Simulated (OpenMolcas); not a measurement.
**Pr³⁺: multiconfigurational calculation**

Pr³⁺, among 8 point charges of −1 e at 2.31 Å, cube (Oh), whose field is part of the energies. Computed at this level: state-averaged CASSCF, active space 2 electrons in the shell 4f, basis ANO-RCC-VDZP, DKH2 scalar Hamiltonian, spin-orbit coupling by RASSI with atomic mean-field integrals (OpenMolcas).

### The input
```
&GATEWAY
Coord
1

Pr 0.0 0.0 0.0
Basis=ANO-RCC-VDZP
Group=XYZ
NoMove
AngMom=0.0 0.0 0.0
AMFI
XField
4 Angstrom 0
1.333679 1.333679 1.333679 -1.000000
1.333679 1.333679 -1.333679 -1.000000
1.333679 -1.333679 1.333679 -1.000000
1.333679 -1.333679 -1.333679 -1.000000
&SEWARD
&RASSCF
FileOrb=start.orb
Symmetry=1
Spin=3
nActEl=2 0 0
Inactive=15 12
Ras2=0 7
CIRoot=21 21 1
SDav=21
CIMx=300
Iter=120 100
PrWF=0.3
OrbListing=Nothing
MaxOrb=0
>>> COPY $Project.JobIph JOB001
&RASSCF
FileOrb=start.orb
Symmetry=1
Spin=1
nActEl=2 0 0
Inactive=15 12
Ras2=0 7
CIRoot=28 28 1
SDav=28
CIMx=300
Iter=120 100
PrWF=0.3
OrbListing=Nothing
MaxOrb=0
CIOnly
>>> COPY $Project.JobIph JOB002
&RASSI
NrOfJobIphs=2 21 27
1 2 3 4 5 6 7 8 9 10 11 12 13 14 15 16 17 18 19 20 21
1 2 3 4 5 6 7 8 9 10 11 12 13 14 15 16 17 18 19 20 21 22 23 24 25 26 27
IphNames
JOB001
JOB002
EJob
SpinOrbit
DIPRint=1.0
SOCoupling=1000.0
Subsets=2
Property=9
'ANGMOM' 1 'ANGMOM' 2 'ANGMOM' 3 'MLTPL  1' 1 'MLTPL  1' 2 'MLTPL  1' 3
'AMFI' 1 'AMFI' 2 'AMFI' 3
SOProperty=3
'ANGMOM' 1 'ANGMOM' 2 'ANGMOM' 3
```

The file start.orb holds starting orbitals from an earlier step. A driver script formed the levels outside the program, from RASSI's spin-orbit matrix and the active-space energies, averaged over the components of each term or state.

Command:
```bash
OMP_NUM_THREADS=1 MOLCAS_MEM=2252 MOLCAS_PROJECT=a pymolcas a.inp > a.log  # once for each step of the input, in one work folder
```

### Output (extracts)
```
--- SEWARD ---
Basis set label: PR.ANO-RCC...7S6P4D2F1G.

      Electronic valence basis set:
      ------------------
      Associated Effective Charge  59.000000 au
      Associated Actual Charge     59.000000 au
      Nuclear Model: Point charge

      Shell  nPrim  nBasis  Cartesian Spherical Contaminant
         s      25       7        X
         p      22       6        X
         d      15       4                 X
         f      11       2                 X
         g       4       1                 X
                  Relativistic Douglas-Kroll-Hess integrals:
                    - DKH order of Hamiltonian: 2
                    - DKH order of Properties : 0
                  Atomic mean-field integrals
--- RASSCF ---
Wave function specifications:
      -----------------------------

      Number of closed shell electrons          54
      Number of electrons in active shells       2
      Max number of holes in RAS1 space          0
      Max nr of electrons in RAS3 space          0
      Number of inactive orbitals               27
      Number of active orbitals                  7
      Number of secondary orbitals              34
      Spin quantum number                      1.0
      State symmetry                             1
Orbital specifications:
      -----------------------

      Symmetry species                           1   2
                                                ag  au
      Frozen orbitals                            0   0
      Inactive orbitals                         15  12
      Active orbitals                            0   7
      RAS1 orbitals                              0   0
      RAS2 orbitals                              0   7
      RAS3 orbitals                              0   0
      Secondary orbitals                        21  13
      Deleted orbitals                           0   0
      Number of basis functions                 36  32
      Number of CSFs                            21
      Number of root(s) required                21
      Iter CI   SX   CI       RASSCF       Energy    max ROT     max BLB   max BLB  Level Ln srch  Step   QN
          iter iter root      energy       change     param      element    value   shift minimum  type update
 Nr of preliminary CI iterations:   1
      Total energies have been shifted. Add                -9000.00 au
        1   1    7    0  -233.90134153    0.00E+00   7.75E-02   12  25 2 -1.80E-01*  0.40   0.00    SX    NO
        2   1    7    0  -233.95312358   -5.18E-02* -2.43E-02   14  27 1  5.18E-02*  0.60   0.00    SX    NO
        3   1    7    0  -233.95695161   -3.83E-03* -3.57E-03   12  22 2  1.35E-02*  0.56   0.00    SX    NO
        4   1    7    0  -233.95726624   -3.15E-04* -1.70E-03   12  22 2  4.02E-03*  0.57   0.00    SX    NO
        5   1    6    0  -233.95730540   -3.92E-05*  9.36E-04   12  22 2  2.08E-03*  0.57   1.33    QN   YES
        6   1    5    0  -233.95731331   -7.91E-06* -1.01E-04   12  16 2 -2.68E-04*  0.57   1.07    QN   YES
        7   1    4    0  -233.95731348   -1.77E-07* -4.98E-05   12  16 2 -1.27E-04*  0.57   1.49    LS   YES
        8   1    4    0  -233.95731351   -2.16E-08* -2.98E-05   12  22 2 -9.82E-05   0.57   1.00    QN   YES
        9   1    4    0  -233.95731353   -2.01E-08* -1.56E-05   12  22 2 -3.08E-05   0.57   1.44    QN   YES
       10   1    3    0  -233.95731353   -3.01E-09  -2.82E-06   11  24 2 -8.70E-06   0.57   1.11    QN   YES
      Convergence after 10 iterations
       11   1    3    0  -233.95731353   -1.58E-10  -2.82E-06   11  24 2 -2.81E-06   0.57   1.11    QN   YES
      Natural orbitals and occupation numbers for root  1
      sym 2:   0.618258   0.018779   0.362963  -0.000000   0.618258   0.018779   0.362963
      Natural orbitals and occupation numbers for root  2
      sym 2:   0.000000   0.018520   0.018520   0.618136   0.618136   0.363344   0.363344
      Natural orbitals and occupation numbers for root  3
      sym 2:   0.363099   0.018580   0.363099   0.618321   0.000000   0.618321   0.018580
::    RASSCF root number  1 Total energy:  -9233.98548825
::    RASSCF root number  2 Total energy:  -9233.98548825
::    RASSCF root number  3 Total energy:  -9233.98548825
::    RASSCF root number  4 Total energy:  -9233.98537972
::    RASSCF root number  5 Total energy:  -9233.98537972
::    RASSCF root number  6 Total energy:  -9233.98393725
::    RASSCF root number  7 Total energy:  -9233.98393725
::    RASSCF root number  8 Total energy:  -9233.98393725
::    RASSCF root number  9 Total energy:  -9233.98375378
::    RASSCF root number 10 Total energy:  -9233.98375378
::    RASSCF root number 11 Total energy:  -9233.98375378
::    RASSCF root number 12 Total energy:  -9233.95848039
::    RASSCF root number 13 Total energy:  -9233.95731289
::    RASSCF root number 14 Total energy:  -9233.95731289
::    RASSCF root number 15 Total energy:  -9233.95731289
::    RASSCF root number 16 Total energy:  -9233.95684846
::    RASSCF root number 17 Total energy:  -9233.95684846
::    RASSCF root number 18 Total energy:  -9233.95684846
::    RASSCF root number 19 Total energy:  -9233.85744079
::    RASSCF root number 20 Total energy:  -9233.85744079
::    RASSCF root number 21 Total energy:  -9233.85744079
--- RASSCF ---
Wave function specifications:
      -----------------------------

      Number of closed shell electrons          54
      Number of electrons in active shells       2
      Max number of holes in RAS1 space          0
      Max nr of electrons in RAS3 space          0
      Number of inactive orbitals               27
      Number of active orbitals                  7
      Number of secondary orbitals              34
      Spin quantum number                      0.0
      State symmetry                             1
Orbital specifications:
      -----------------------

      Symmetry species                           1   2
                                                ag  au
      Frozen orbitals                            0   0
      Inactive orbitals                         15  12
      Active orbitals                            0   7
      RAS1 orbitals                              0   0
      RAS2 orbitals                              0   7
      RAS3 orbitals                              0   0
      Secondary orbitals                        21  13
      Deleted orbitals                           0   0
      Number of basis functions                 36  32
      Number of CSFs                            28
      Number of root(s) required                28
      Iter CI   SX   CI       RASSCF       Energy    max ROT     max BLB   max BLB  Level Ln srch  Step   QN
          iter iter root      energy       change     param      element    value   shift minimum  type update
 Nr of preliminary CI iterations:   1
        1   1    0    0 -9233.89328493    0.00E+00   0.00E+00   14  27 2 -4.58E-03*  0.00   0.00    SX    NO
      Natural orbitals and occupation numbers for root  1
      sym 2:   0.006223   0.003284   0.115246   0.659814   0.844068   0.354917   0.016447
      Natural orbitals and occupation numbers for root  2
      sym 2:   0.821538   0.025431   0.768088   0.223771   0.146354   0.014379   0.000439
      Natural orbitals and occupation numbers for root  3
      sym 2:   0.010706   0.004739   0.716352   0.155286   0.819979   0.002600   0.290339
::    RASSCF root number  1 Total energy:  -9233.95433036
::    RASSCF root number  2 Total energy:  -9233.95433036
::    RASSCF root number  3 Total energy:  -9233.95433036
::    RASSCF root number  4 Total energy:  -9233.95393028
::    RASSCF root number  5 Total energy:  -9233.95393028
::    RASSCF root number  6 Total energy:  -9233.95309846
::    RASSCF root number  7 Total energy:  -9233.95309846
::    RASSCF root number  8 Total energy:  -9233.95309846
::    RASSCF root number  9 Total energy:  -9233.95195574
::    RASSCF root number 10 Total energy:  -9233.88982268
::    RASSCF root number 11 Total energy:  -9233.88982268
::    RASSCF root number 12 Total energy:  -9233.88778450
::    RASSCF root number 13 Total energy:  -9233.88778450
::    RASSCF root number 14 Total energy:  -9233.88778450
::    RASSCF root number 15 Total energy:  -9233.86946992
::    RASSCF root number 16 Total energy:  -9233.86946992
::    RASSCF root number 17 Total energy:  -9233.86938076
::    RASSCF root number 18 Total energy:  -9233.86938076
::    RASSCF root number 19 Total energy:  -9233.86938076
::    RASSCF root number 20 Total energy:  -9233.86916639
::    RASSCF root number 21 Total energy:  -9233.86731916
::    RASSCF root number 22 Total energy:  -9233.86731916
::    RASSCF root number 23 Total energy:  -9233.86731916
::    RASSCF root number 24 Total energy:  -9233.86698031
::    RASSCF root number 25 Total energy:  -9233.86698031
::    RASSCF root number 26 Total energy:  -9233.86698031
::    RASSCF root number 27 Total energy:  -9233.86656727
::    RASSCF root number 28 Total energy:  -9233.70116214
--- RASSI ---
SPIN-FREE ENERGIES:
  (Shifted by EMIN (a.u.) =      -9233.9854882512)

 SF State       Relative EMIN(au)   Rel lowest level(eV)    D:o, cm**(-1)      L_eff

     1             0.0000000000        0.0000000000              0.0000         5.0
     2             0.0000000000        0.0000000000              0.0000         5.0
     3             0.0000000000        0.0000000000              0.0000         5.0
     4             0.0001085338        0.0029533557             23.8204         5.0
     5             0.0001085338        0.0029533557             23.8204         5.0
     6             0.0015510035        0.0422049546            340.4059         5.0
     7             0.0015510035        0.0422049546            340.4059         5.0
     8             0.0015510035        0.0422049546            340.4059         5.0
     9             0.0017344705        0.0471973470            380.6723         5.0
    10             0.0017344705        0.0471973470            380.6723         5.0
    11             0.0017344705        0.0471973470            380.6723         5.0
    12             0.0270078609        0.7349213349           5927.5403         3.0
    13             0.0281753576        0.7666905377           6183.7762         3.0
    14             0.0281753576        0.7666905377           6183.7762         3.0
    15             0.0281753576        0.7666905377           6183.7762         3.0
    16             0.0286397893        0.7793283694           6285.7072         3.0
    17             0.0286397893        0.7793283694           6285.7072         3.0
    18             0.0286397893        0.7793283694           6285.7072         3.0
    22             0.0311578872        0.8478493023           6838.3658         4.0
    23             0.0311578872        0.8478493023           6838.3658         4.0
    24             0.0311578872        0.8478493023           6838.3658         4.0
    25             0.0315579758        0.8587362694           6926.1751         4.0
    26             0.0315579758        0.8587362694           6926.1751         4.0
    27             0.0323897931        0.8813711715           7108.7379         4.0
    28             0.0323897931        0.8813711715           7108.7379         4.0
    29             0.0323897931        0.8813711715           7108.7379         4.0
    30             0.0335325139        0.9124661876           7359.5361         4.0
    31             0.0956655701        2.6031927773          20996.1657         2.0
    32             0.0956655701        2.6031927773          20996.1657         2.0
    33             0.0977037539        2.6586545842          21443.4954         2.0
    34             0.0977037539        2.6586545842          21443.4954         2.0
    35             0.0977037539        2.6586545842          21443.4954         2.0
    36             0.1160183322        3.1570196488          25463.0807         6.0
    37             0.1160183322        3.1570196488          25463.0807         6.0
    38             0.1161074876        3.1594456914          25482.6480         6.0
    39             0.1161074876        3.1594456914          25482.6480         6.0
    40             0.1161074876        3.1594456914          25482.6480         6.0
    41             0.1163218658        3.1652792205          25529.6986         6.0
    42             0.1181690890        3.2155447235          25935.1173         6.0
    43             0.1181690890        3.2155447235          25935.1173         6.0
Eigenvalues of complex Hamiltonian:
   -----------------------------------
  (Shifted by EMIN (a.u.) =      -9233.9854882512)

 SO State       Relative EMIN(au)   Rel lowest level(eV)    D:o, cm**(-1)     J-value

     1            -0.0121673552        0.0000000000              0.0000         3.5
     2            -0.0121673552        0.0000000000              0.0000         3.0
     3            -0.0121673552        0.0000000000              0.0000         3.0
     4            -0.0110375533        0.0307434762            247.9629         3.4
     5            -0.0110375533        0.0307434761            247.9629         3.0
     6            -0.0108952619        0.0346154230            279.1922         1.7
     7            -0.0108952618        0.0346154235            279.1922         3.8
     8            -0.0108952619        0.0346154230            279.1922         3.7
     9            -0.0107176959        0.0394472380            318.1634         3.2
    10            -0.0014958440        0.2903866131           2342.1260         3.5
    11            -0.0014958440        0.2903866132           2342.1260         4.2
    12            -0.0014958440        0.2903866132           2342.1260         4.2
    13            -0.0013739720        0.2937029194           2368.8738         3.6
    14            -0.0013739720        0.2937029198           2368.8738         4.3
    15            -0.0005902756        0.3150283844           2540.8753         3.7
    16            -0.0005902756        0.3150283848           2540.8753         4.6
    17            -0.0005902756        0.3150283847           2540.8753         3.7
    18            -0.0004572432        0.3186483795           2570.0725         4.8
    19            -0.0004572433        0.3186483788           2570.0725         3.5
    20            -0.0004572432        0.3186483795           2570.0725         3.6
    21             0.0091573100        0.5802737016           4680.2230         4.8
    22             0.0093864482        0.5865088704           4730.5131         4.7
    23             0.0093864482        0.5865088704           4730.5131         4.9
    24             0.0093864482        0.5865088704           4730.5131         4.9
    25             0.0095174300        0.5900730660           4759.2602         4.3
    26             0.0095174300        0.5900730663           4759.2602         5.7
    27             0.0095174300        0.5900730662           4759.2602         4.3
    28             0.0106702983        0.6214442106           5012.2856         5.4
    29             0.0106702983        0.6214442102           5012.2856         4.1
    30             0.0107109445        0.6225502488           5021.2064         5.8
    31             0.0107109444        0.6225502481           5021.2064         2.3
    32             0.0107109445        0.6225502482           5021.2064         5.6
    33             0.0107935177        0.6247971811           5039.3291         4.8
    34             0.0195063028        0.8618841421           6951.5644         1.1
    35             0.0195063028        0.8618841420           6951.5644         1.8
    36             0.0195063028        0.8618841418           6951.5644         1.8
    37             0.0199372951        0.8736120394           7046.1563         1.2
    38             0.0199372951        0.8736120392           7046.1563         1.9
    39             0.0255276637        1.0257337176           8273.1004         3.3
    40             0.0255276637        1.0257337175           8273.1004         2.9
    41             0.0255276637        1.0257337176           8273.1004         2.9
Weights of the five most important spin-orbit-free states for each spin-orbit state.

 SO State  Total energy (au)           Spin-free states, spin, and weights
 -------------------------------------------------------------------------------------------------------
    1        -0.012167       2 1.0  0.2966    3 1.0  0.2907    5 1.0  0.2839    4 1.0  0.0854    1 1.0  0.0173
    2        -0.012167       1 1.0  0.3071    3 1.0  0.2418    5 1.0  0.1972    4 1.0  0.1721    2 1.0  0.0558
    3        -0.012167       4 1.0  0.2965    1 1.0  0.2802    2 1.0  0.2522    5 1.0  0.0728    3 1.0  0.0722
    4        -0.011038      10 1.0  0.2678   11 1.0  0.2360    3 1.0  0.2011    6 1.0  0.1055    2 1.0  0.0633
    5        -0.011038       9 1.0  0.3348    1 1.0  0.1623    2 1.0  0.1409   11 1.0  0.1021    8 1.0  0.0834
    6        -0.010895       9 1.0  0.1970   11 1.0  0.1907    6 1.0  0.1776    4 1.0  0.1665    7 1.0  0.1630
    7        -0.010895      10 1.0  0.1968   11 1.0  0.1961    5 1.0  0.1956    8 1.0  0.1778    7 1.0  0.1764
    8        -0.010895       9 1.0  0.1959   10 1.0  0.1909    6 1.0  0.1766    8 1.0  0.1628    4 1.0  0.1284
    9        -0.010718       8 1.0  0.3069    7 1.0  0.3069    6 1.0  0.3069   30 0.0  0.0235    3 1.0  0.0182
   10        -0.001496       4 1.0  0.3630    2 1.0  0.1775    3 1.0  0.1676    5 1.0  0.0768    9 1.0  0.0566
   11        -0.001496       5 1.0  0.4222    2 1.0  0.1756    1 1.0  0.1679   10 1.0  0.0566   11 1.0  0.0550
   12        -0.001496       4 1.0  0.2791    1 1.0  0.1773    3 1.0  0.1759    5 1.0  0.1607    9 1.0  0.0550
```

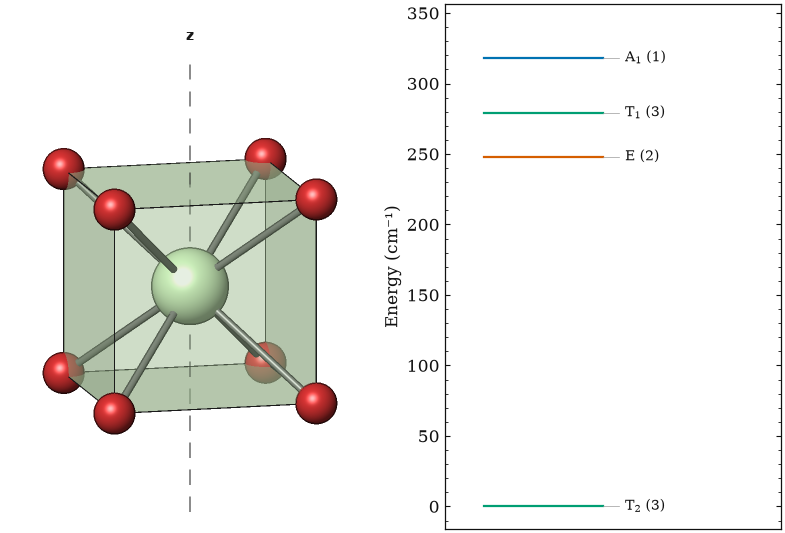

**Figure 1.** Pr³⁺ (4f²) among 8 point charges of −1 e at 2.31 Å, arranged as: cube (Oh), with its levels. Labels give the representation in O, Td, D4 or D3 as the site allows (double group for half-integer spin) where it could be assigned and, in brackets, the degeneracy; spin-free states, where drawn, share the zero of the spin-orbit levels. The ground level is T₂, 3-fold degenerate, 97 % from states of spin multiplicity 3 (of the 28 states of multiplicity 1, 27 enter the spin-orbit step), effective J = 4.00, with |mJ| = 3 the largest share (58 %). The next level lies at 248 cm⁻¹ (E). The lowest J multiplet spreads over 318 cm⁻¹.

### Results in brief

- outcome: converged
- energy of the lowest spin-free term: −9233.98549 hartree
- energy of the lowest spin-orbit level: −9233.99766 hartree
- largest spread among components of a term: 0.0 cm⁻¹
- hardware: 1 thread of Arm Neoverse V1, 24 GiB of memory available, shared host
- wall time: 9.5 s

### Notes

Without dynamic correlation the splittings between terms come out too large, often by 20 to 50 %. To bear in mind: point charges have no covalency.
